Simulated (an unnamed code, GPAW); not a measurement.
# TiTe2 (model structure) sheet: optical absorption

A sheet has no bulk dielectric constant, so the results for TiTe2 (model structure) are given per area. The structure is a model built here, which may or may not match a known phase. The cell is first relaxed with the unnamed code.

Calculated with GPAW 26.7.0; DFT, PBE, plane-wave PAW (GPAW data sets), scalar-relativistic, RPA, optical limit.

## (1) Set-up

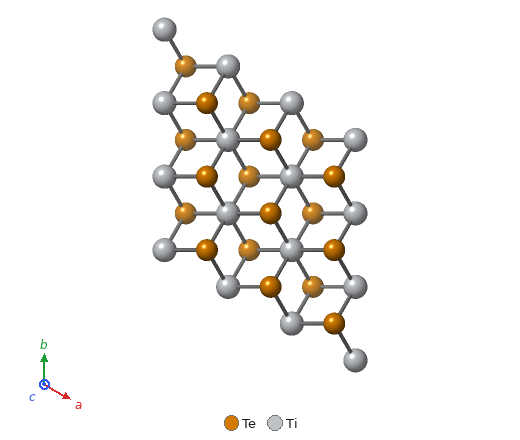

The starting structure, seen from above (tellurium orange, titanium light grey). 3×3×1 cells are drawn. Some periodic images of atoms are drawn too.

The cell holds 3 atoms: 2 Te and 1 Ti. Its edges and angles: a = 3.873 Å, b = 3.873 Å, c = 30.548 Å, α = 90.0°, β = 90.0°, γ = 120.0°. All Hf replaced by Ti in a single layer of HfTe2. Vacuum lies along c. The height across the vacuum is the one that the program set for its solve, not the one typed.

## (2) Relaxation

Spectra hang on bond lengths, so the cell is first brought to its minimum.

This step: DFT, PBE, plane-wave PAW, default files, scalar-relativistic, relaxation (unnamed code).

input.yaml

```yaml
crystal:
  lattice:
    - [3.8728937156, 0.0, 0.0]
    - [-1.9364468578, 3.3540243438, 0.0]
    - [0.0, 0.0, 19.47821574]
  atoms:
    - { symbol: Te, position: [0.3333333333, 0.6666666667, 0.41338784] }
    - { symbol: Te, position: [0.6666666667, 0.3333333333, 0.58661216] }
    - { symbol: Ti, position: [0.0, 0.0, 0.5] }
  periodic: [true, true, false]
kpoints:
  mp_grid: { grid: [7, 7, 1] }
scf:
  occupations: { method: fermi_dirac, width: 0.05 }
hamiltonian:
  xc: pbe
output:
  forces: true
  stress: true
relax:
  f_tol: 0.02
  max_steps: 50
  cell: {}
```

Started as:

```
$ dft run input.yaml --threads 1 --pin off --max-ram 4096MiB --backend cpu --events-out ev --progress --plain --runs-dir out
```

Numbers of over 12 decimals in the logs are rounded to 6 here.

What it wrote:

```text
Warning: crystal.periodic: the lattice vector that does not repeat stood 0.000° off the slab's normal, 19.478 Å along it as the deck builds it. The run solves the slab on a vector along the normal, 30.548 Å long, with every atom where it was (on the deck's vector they left 16.10 Å outside them, and the widest stretch free of ions among them is 1.69 Å). A fractional position that the run reports is one of the run's ce [...]
crystal.periodic: the lattice vector that does not repeat stood 0.000° off the slab's normal, 19.478 Å along it as the deck builds it. The run solves the slab on a vector along the normal, 30.548 Å long, with every atom where it was (on the deck's vector they left 16.10 Å outside them, and the widest stretch free of ions among them is 1.69 Å). A fractional position that the run reports is one of the run's cell, which [...]
Engine: dft, aarch64-unknown-linux-gnu
Pseudopotentials: kind: paw
Pseudopotential: Te, paw, valence charge 16, recommended cutoff 420 eV (normal), Te.paw
Pseudopotential: Ti, paw, valence charge 12, recommended cutoff 420 eV (normal), Ti.paw
Functional definition: PBE
  parameter kappa = 0.804
  parameter beta = 0.066725
  exchange = pbe_x(kappa = kappa, mu = beta*pi^2/3)
  correlation = pbe_c(beta = beta)
Crystal: 3 atoms, lattice volume = 396.814 Å³
Basis set: ecut = 420 eV, 7867 PW (Γ), exchange–correlation on 54×54×432 points (8 copies of the dense FFT grid, shifted against one another)
Bands: 27, of which v1, the nominal top of the filled ones, is band 22 counted from 1 (21 counted from 0)
Symmetry: 12 space group operations
Space group: P-3m1 (ITA 164), of the structure as read, at distance tolerance 7.3e-5 Å
k-points: 8 of 49
Non-local potential: Te, projectors of the file, l = 0: 2, l = 1: 2, l = 2: 2, l = 3: 2
Non-local potential: Ti, projectors of the file, l = 0: 3, l = 1: 2, l = 2: 3, l = 3: 1
PAW form: soft (Blöchl's): semilocal exchange-correlation on the pseudo side does not see the compensation charge
PAW one-centre angular grid: Te, 590 points (default); XC on 64 Gauss nodes
PAW one-centre angular grid: Ti, 590 points (default); XC on 64 Gauss nodes
Initial density: superposition of atomic densities (neutral atoms: chi_scale 0, normalization atom), corrected by the library's trained network
Initial wavefunctions: pseudopotential atomic-orbital guess
Functional: x = pbe(κ = 0.804, μ = 0.219515), c = pbe(β = 0.066725)
SCF iter   1: F=—  HF=-16461.625952 eV  |F-HF|=—  |Δ(HF+E_count)|=         —  Δρ=2.32e-3  dr2=4.66e-2  ethr=1.77e-3  ⟨swp⟩=12.1  Hψ=1311  notcnv=0
preconditioner: auto → LDOS  [insulator: Δε(μ)=0.229 eV  Ē_g=5.972 eV  σ=0.050 eV  W_gap=0.65  n_scr=36 (ndim 8)  ℏωp=7.5 eV  f_vac=0.756  D(μ)=1.30/eV (n_scr^D=6)  ε∞_Penn≈2.6  β→1.0]
SCF iter   2: F=—  HF=-16461.630063 eV  |F-HF|=—  |Δ(HF+E_count)|=   4.11e-3  Δρ=3.31e-3  dr2=1.00e-1  ethr=1.06e-4  ⟨swp⟩=4.4  Hψ=596  notcnv=0
SCF iter   3: F=—  HF=-16461.621084 eV  |F-HF|=—  |Δ(HF+E_count)|=   8.98e-3  Δρ=4.52e-4  dr2=1.89e-3  ethr=1.06e-4  ⟨swp⟩=2.1  Hψ=300  notcnv=0
SCF iter   4: F=—  HF=-16461.620929 eV  |F-HF|=—  |Δ(HF+E_count)|=   1.55e-4  Δρ=9.42e-5  dr2=4.17e-5  ethr=4.29e-6  ⟨swp⟩=3.0  Hψ=349  notcnv=0
SCF iter   5: F=—  HF=-16461.620942 eV  |F-HF|=—  |Δ(HF+E_count)|=   1.31e-5  Δρ=3.09e-5  dr2=5.71e-6  ethr=9.47e-8  ⟨swp⟩=3.2  Hψ=448  notcnv=0
SCF iter   6: F=—  HF=-16461.620943 eV  |F-HF|=—  |Δ(HF+E_count)|=   7.82e-7  Δρ=1.12e-5  dr2=1.05e-6  ethr=1.30e-8  ⟨swp⟩=3.0  Hψ=446  notcnv=0
SCF iter   7: F=-16461.620944 eV  HF=-16461.620944 eV  |F-HF|=1.18e-7  |Δ(HF+E_count)|=   5.38e-7  Δρ=3.38e-6  dr2=6.89e-8  ethr=2.27e-10  ⟨swp⟩=5.2  Hψ=1179  notcnv=0
SCF 1 converged in 7 iterations: F = -16461.620944 eV  dr2 = 6.89e-8
  greatest PAW one-centre occupation: 0.999 electrons in one spin orbital (limit 2), on the Ti atom at site 2 (counted from 0), in its partial waves of l = 0
relax step   1: F+E_penalty+E_count = -16461.62094391 eV  Δ(F+E_penalty+E_count) = +0.000e0 eV  max|allowed force component| = 8.420e-3 eV/Å  Δτ_max = 0.0000 Å  P = -1.446 N/m  Ω = 396.814 Å³  fix = [c, alpha, beta]  reactions: c -0.000 N/m  (7 SCF iters, dr2 threshold 1.00e-7 eV, accepted)
Crystal: 3 atoms, lattice volume = 382.383 Å³
Basis set: ecut = 420 eV, 7483 PW (Γ), exchange–correlation on 54×54×432 points (8 copies of the dense FFT grid, shifted against one another)
Initial density: handed on by an earlier stage of this run
Initial wavefunctions: those handed on with the density
iter 1 solved again at ethr=6.29e-5 eV; its pass at ethr=3.10e-3 eV (dr2=2.77e-2 eV) is discarded
SCF iter   1: F=—  HF=-16461.652536 eV  |F-HF|=—  |Δ(HF+E_count)|=         —  Δρ=1.58e-3  dr2=2.83e-2  ethr=6.29e-5  ⟨swp⟩=2.4  Hψ=1499  notcnv=0
preconditioner: auto → LDOS  [metal: Δε(μ)=0.167 eV  Ē_g=5.964 eV  σ=0.050 eV  W_gap=0.50  n_scr=18 (ndim 8)  ℏωp=7.6 eV  f_vac=0.751  D(μ)=2.31/eV (n_scr^D=10)  β→1.0]
SCF iter   2: F=—  HF=-16461.651428 eV  |F-HF|=—  |Δ(HF+E_count)|=   1.11e-3  Δρ=9.96e-4  dr2=1.54e-2  ethr=6.29e-5  ⟨swp⟩=3.4  Hψ=411  notcnv=0
SCF iter   3: F=—  HF=-16461.649801 eV  |F-HF|=—  |Δ(HF+E_count)|=   1.63e-3  Δρ=2.31e-4  dr2=5.21e-4  ethr=3.50e-5  ⟨swp⟩=3.6  Hψ=418  notcnv=0
SCF iter   4: F=—  HF=-16461.649740 eV  |F-HF|=—  |Δ(HF+E_count)|=   6.07e-5  Δρ=9.29e-5  dr2=4.20e-5  ethr=1.18e-6  ⟨swp⟩=3.0  Hψ=433  notcnv=0
SCF iter   5: F=—  HF=-16461.649773 eV  |F-HF|=—  |Δ(HF+E_count)|=   3.25e-5  Δρ=1.58e-5  dr2=7.08e-7  ethr=9.54e-8  ⟨swp⟩=3.4  Hψ=449  notcnv=0
SCF iter   6: F=-16461.649775 eV  HF=-16461.649775 eV  |F-HF|=3.05e-8  |Δ(HF+E_count)|=   1.77e-6  Δρ=4.93e-6  dr2=1.24e-7  ethr=6.82e-10  ⟨swp⟩=7.4  Hψ=969  notcnv=0
SCF 2 converged in 6 iterations: F = -16461.649775 eV  dr2 = 1.24e-7
relax step   2: F+E_penalty+E_count = -16461.64977454 eV  Δ(F+E_penalty+E_count) = -2.883e-2 eV  max|allowed force component| = 4.649e-2 eV/Å  Δτ_max = 0.0379 Å  P = -0.642 N/m  Ω = 382.383 Å³  energy of the carried Pulay correction = +4.298e-4 eV  fix = [c, alpha, beta]  reactions: c -0.000 N/m  (6 SCF iters, dr2 threshold 3.00e-7 eV, accepted)
Crystal: 3 atoms, lattice volume = 372.850 Å³
Basis set: ecut = 420 eV, 7327 PW (Γ), exchange–correlation on 54×54×432 points (8 copies of the dense FFT grid, shifted against one another)
iter 1 solved again at ethr=1.22e-4 eV; its pass at ethr=3.10e-3 eV (dr2=5.39e-2 eV) is discarded
SCF iter   1: F=—  HF=-16461.652213 eV  |F-HF|=—  |Δ(HF+E_count)|=         —  Δρ=2.12e-3  dr2=5.40e-2  ethr=1.22e-4  ⟨swp⟩=2.2  Hψ=1572  notcnv=0
preconditioner: auto → LDOS  [insulator: Δε(μ)=0.175 eV  Ē_g=6.097 eV  σ=0.050 eV  W_gap=0.58  n_scr=18 (ndim 8)  ℏωp=7.7 eV  f_vac=0.752  D(μ)=2.47/eV (n_scr^D=10)  ε∞_Penn≈2.6  β→1.0]
SCF iter   2: F=—  HF=-16461.647964 eV  |F-HF|=—  |Δ(HF+E_count)|=   4.25e-3  Δρ=1.09e-3  dr2=1.51e-2  ethr=1.22e-4  ⟨swp⟩=3.0  Hψ=383  notcnv=0
SCF iter   3: F=—  HF=-16461.646777 eV  |F-HF|=—  |Δ(HF+E_count)|=   1.19e-3  Δρ=2.70e-4  dr2=8.80e-4  ethr=3.42e-5  ⟨swp⟩=2.5  Hψ=336  notcnv=0
SCF iter   4: F=—  HF=-16461.646662 eV  |F-HF|=—  |Δ(HF+E_count)|=   1.15e-4  Δρ=1.18e-4  dr2=6.67e-5  ethr=2.00e-6  ⟨swp⟩=3.9  Hψ=513  notcnv=0
SCF iter   5: F=—  HF=-16461.646694 eV  |F-HF|=—  |Δ(HF+E_count)|=   3.26e-5  Δρ=2.05e-5  dr2=1.76e-6  ethr=1.52e-7  ⟨swp⟩=3.4  Hψ=426  notcnv=0
SCF iter   6: F=-16461.646696 eV  HF=-16461.646696 eV  |F-HF|=1.22e-7  |Δ(HF+E_count)|=   1.94e-6  Δρ=5.11e-6  dr2=1.22e-7  ethr=6.82e-10  ⟨swp⟩=7.8  Hψ=1018  notcnv=0
SCF 3 converged in 6 iterations: F = -16461.646696 eV  dr2 = 1.22e-7
relax step   3: F+E_penalty+E_count = -16461.64669636 eV  Δ(F+E_penalty+E_count) = +3.078e-3 eV  max|allowed force component| = 2.637e-1 eV/Å  Δτ_max = 0.0142 Å  P = +0.710 N/m  Ω = 372.850 Å³  energy of the carried Pulay correction = +7.226e-4 eV  fix = [c, alpha, beta]  (6 SCF iters, dr2 threshold 3.00e-7 eV, rejected (line search))
[...]
relax step   4: F+E_penalty+E_count = -16461.65393440 eV  Δ(F+E_penalty+E_count) = -4.160e-3 eV  max|allowed force component| = 6.105e-4 eV/Å  Δτ_max = 0.0059 Å  P = -0.260 N/m  Ω = 377.720 Å³  energy of the carried Pulay correction = +5.721e-4 eV  fix = [c, alpha, beta]  reactions: c -0.000 N/m  (9 SCF iters, accepted)
[...]
relax step   5: F+E_penalty+E_count = -16461.65524755 eV  Δ(F+E_penalty+E_count) = -1.313e-3 eV  max|allowed force component| = 3.310e-3 eV/Å  Δτ_max = 0.0108 Å  P = +0.003 N/m  Ω = 373.356 Å³  energy of the carried Pulay correction = +7.069e-4 eV  fix = [c, alpha, beta]  reactions: c +0.000 N/m  (5 SCF iters, dr2 threshold 9.42e-8 eV, accepted)
Initial wavefunctions: pseudopotential atomic-orbital guess (no wavefunctions were taken with the density)
iter 1 solved again at ethr=4.57e-7 eV; its pass at ethr=3.10e-3 eV (dr2=2.01e-4 eV) is discarded
SCF iter   1: F=—  HF=-16461.654456 eV  |F-HF|=—  |Δ(HF+E_count)|=         —  Δρ=2.82e-5  dr2=4.44e-7  ethr=4.57e-7  ⟨swp⟩=5.4  Hψ=2145  notcnv=0
preconditioner: auto → LDOS  [insulator: Δε(μ)=0.157 eV  Ē_g=6.082 eV  σ=0.050 eV  W_gap=0.52  n_scr=18 (ndim 8)  ℏωp=7.7 eV  f_vac=0.750  D(μ)=2.46/eV (n_scr^D=10)  ε∞_Penn≈2.6  β→1.0]
SCF iter   2: F=—  HF=-16461.654505 eV  |F-HF|=—  |Δ(HF+E_count)|=   4.95e-5  Δρ=8.23e-6  dr2=1.71e-7  ethr=1.01e-9  ⟨swp⟩=4.2  Hψ=572  notcnv=0
SCF iter   3: F=—  HF=-16461.654505 eV  |F-HF|=—  |Δ(HF+E_count)|=   1.06e-7  Δρ=1.57e-6  dr2=1.19e-8  ethr=3.89e-10  ⟨swp⟩=2.8  Hψ=418  notcnv=0
SCF iter   4: F=—  HF=-16461.654505 eV  |F-HF|=—  |Δ(HF+E_count)|=   6.52e-9  Δρ=3.68e-7  dr2=7.15e-10  ethr=2.70e-11  ⟨swp⟩=3.1  Hψ=461  notcnv=0
SCF iter   5: F=—  HF=-16461.654505 eV  |F-HF|=—  |Δ(HF+E_count)|=   5.57e-9  Δρ=1.16e-7  dr2=1.52e-10  ethr=1.63e-12  ⟨swp⟩=3.2  Hψ=494  notcnv=0
SCF iter   6: F=-16461.654505 eV  HF=-16461.654505 eV  |F-HF|=2.76e-10  |Δ(HF+E_count)|=  9.68e-10  Δρ=3.77e-8  dr2=1.01e-11  ethr=1.00e-12  ⟨swp⟩=8.2  Hψ=1380  notcnv=0
SCF 6 converged in 6 iterations: F = -16461.654505 eV  dr2 = 1.01e-11
relax step   6: F+E_penalty+E_count = -16461.65450496 eV  Δ(F+E_penalty+E_count) = +7.426e-4 eV  max|allowed force component| = 3.482e-3 eV/Å  Δτ_max = 0.0000 Å  P = +0.005 N/m  Ω = 373.356 Å³  fix = [c, alpha, beta]  reactions: c +0.000 N/m  stress off target by 4.69e-3 N/m on what of the cell is left free  SCF on the basis re-selected at this cell (its energy is not comparable with the rows above)  (6 SCF iters)
basis re-selected at this cell: Δ(F+E_penalty+E_count) = +7.426e-4 eV, ΔP = +0.002 N/m vs the last step (what re-selecting the basis moved, of the pressure what is left beyond the Pulay correction that the steps carried, after the strain that the cell walked since its last selection, with what the two solves' SCF thresholds leave and, on support functions, any second-order correction that the steps lacked; it is no m [...]
SCF converged after 6 iterations
Free energy (F): -16461.654505 eV
Harris-Foulkes:  -16461.654505 eV  (|F-HF|=2.76e-10)
Internal energy: -16461.636136 eV  (E = F + TS)
E sigma→0 (E₀):  -16461.645321 eV
Entropy (-TS):   -0.018368 eV (-6.123 meV/atom)
Fermi energy:    -4.908366 eV
--- Per-component energies (eV) ---
  E_band       = -1328.775732
  E_kinetic    = 632.057642
  E_local      = -86903.169875  (includes V_loc(G=0)·N_el)
  E_nonlocal   = -612.130086
  E_hartree    = 43407.700887
  E_xc         = -345.910134
  E_vxc        = -329.997049  (∫ρ·V_xc dr)
  E_paw        = -10372.409083  (= ΣΔE_a)
  E_vpaw       = -930.938080  (= ΣTr[D̂ρ^β])
  E_aug_tail   = -0.000218  (compensation charges beyond the density's cutoff)
  E_ewald      = 37732.224731
  E_smearing   = -0.018368  (= −TS)
  E_closure    = -0.000000  (closes the sum)
  Σ components = -16461.654505   (vs F -16461.654505, Δ=0.00e0)
--- Forces (eV/Å), atoms counted from 1 ---
  atom   1  Te     0.00000000    -0.00000000    -0.00348231
  atom   2  Te    -0.00000000     0.00000000     0.00348231
  atom   3  Ti     0.00000000     0.00000000     0.00000000
  max |Σ_I F_I| component: 0.00e0 eV/Å
--- 2D stress c σ (N/m, compression-positive) ---
        0.004686      -0.000000       0.000000
       -0.000000       0.004686       0.000000
        0.000000       0.000000       0.000000
  P = ½ c Tr σ = 0.0047 N/m
--- Relaxed structure (5 steps of the walk, 4 accepted, 1 SCFs on fresh bases) ---
  F+E_penalty+E_count = -16461.65450496 eV   max|allowed force component| = 3.482e-3 eV/Å   (the final SCF, on the basis selected at the relaxed cell)
  cell:  # Å, volume = 373.3559 Å³
    - [3.756673, 0.0, 0]
    - [-1.878336, 3.253374, 0]
    - [0, 0, 30.548201]
  atoms:
    - { symbol: Te, position: [0.333333, 0.666667, 0.261797] }
    - { symbol: Te, position: [0.666667, 0.333333, 0.375826] }
    - { symbol: Ti, position: [0, 0, 0.318811] }
```

Elapsed: 36 s, on 1 thread of Arm Neoverse V1, shared host; peak memory 0.56 GiB.

With the open boundary the program solves in a cell lengthened to 30.5 Å along the normal; volumes below are of that cell.

The steps of the relaxation:

| step | energy less that of the first step (eV) | largest force component (eV/Å) | volume (Å³) |
| --- | --- | --- | --- |
| 1 | 0.0000 | 0.0084 | 396.81 |
| 2 | -0.0288 | 0.0465 | 382.38 |
| 3 | -0.0258 | 0.2637 | 372.85 |
| 4 | -0.0330 | 0.0006 | 377.72 |
| 5 | -0.0343 | 0.0033 | 373.36 |
| 6* | -0.0336 | 0.0035 | 373.36 |

Relaxation steps marked * repeat the geometry before them on a plane-wave basis chosen anew for their cell, so energy and pressure can jump there. Relaxation step 3 was tried and not accepted.

Forces are held to the 12 operations that the run works with; a distortion that breaks them can't arise in this run.

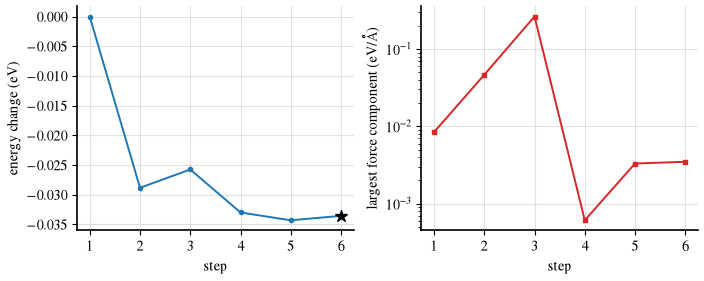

Energy and largest force along the relaxation. Stars mark steps on a basis chosen anew.

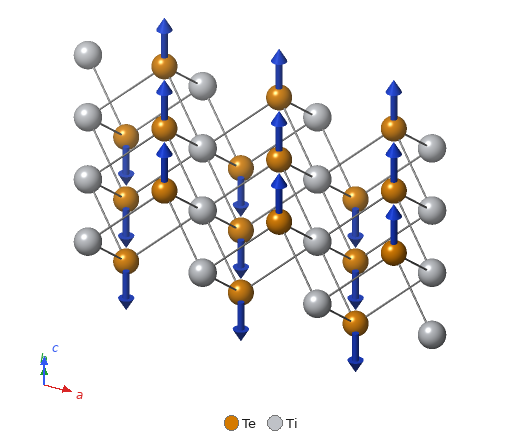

Displacements in the relaxation, exaggerated, measured against the changing cell; the longest in the cell stands for 0.05 Å. 3×3×1 cells are drawn. Some periodic images of atoms are drawn too.

| cell as run | before | after | change |
| --- | --- | --- | --- |
| a (Å) | 3.873 | 3.757 | -3.0 % |
| b (Å) | 3.873 | 3.757 | -3.0 % |

The atoms that moved most (Å, along periodic axes as changes of fractional coordinates times the final cell, across vacuum about the mean position):

| atom | dx | dy | dz | length |
| --- | --- | --- | --- | --- |
| Te1 | 0.000 | 0.000 | -0.055 | 0.055 |
| Te2 | 0.000 | 0.000 | 0.055 | 0.055 |

Final coordinates:

```xyz
3
Lattice="3.7567 0.0000 0.0000 -1.8783 3.2534 0.0000 0.0000 0.0000 30.5482" Properties=species:S:1:pos:R:3
Te    0.0000    2.1689    7.9974
Te    1.8783    1.0845   11.4808
Ti    0.0000    0.0000    9.7391
```

The relaxation ends with a largest force component of 0.0035 eV/Å.

(Part 1 of 2 ends here.)

[Machine, clock and banner lines and Python warnings are left out of the logs.]

[Logs are printed without paths, hosts, clocks, repeated set-up lines and the standing remarks that a program may print on its own settings, such as how far it seeks lower states.]

[Hosts, paths, dates, database ids (printed as entryN), source tags and the programs' standing remarks are cut or masked in the printed files.]
